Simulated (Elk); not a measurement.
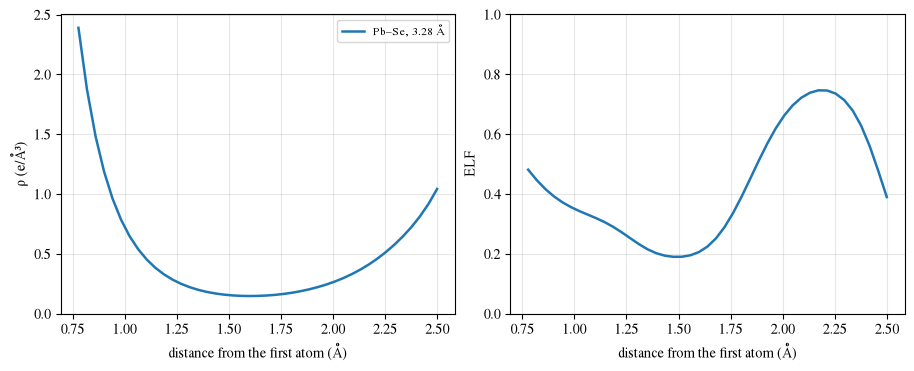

Figure. PbSe. Total electron density and ELF along straight lines between neighbouring atoms. The curves leave out the atomic cores.

Space group Pm-3m; a structure from a database of computed crystals, not necessarily the ambient phase.

Computed with Elk 11.2.3 (patched build), Kohn-Sham DFT of a periodic cell, PBE, APW+lo converged.

The calculation treats all electrons.

What can be read from the curves?

Pb–Se (3.28 Å): ρ at the midpoint is about 0.15 e/Å³; the ELF peaks at about 0.75 in the valence shell of Se, 1.1 Å from its nucleus, and drops to about 0.20 between the two atoms.

Timing: the PBE single point behind this (2 atoms in its input) needed 38 s (wall time) on 2 threads of Arm Neoverse V2. Launch command: `OMP_NUM_THREADS=2 elk`. The host was shared with other jobs, which can slow a run.
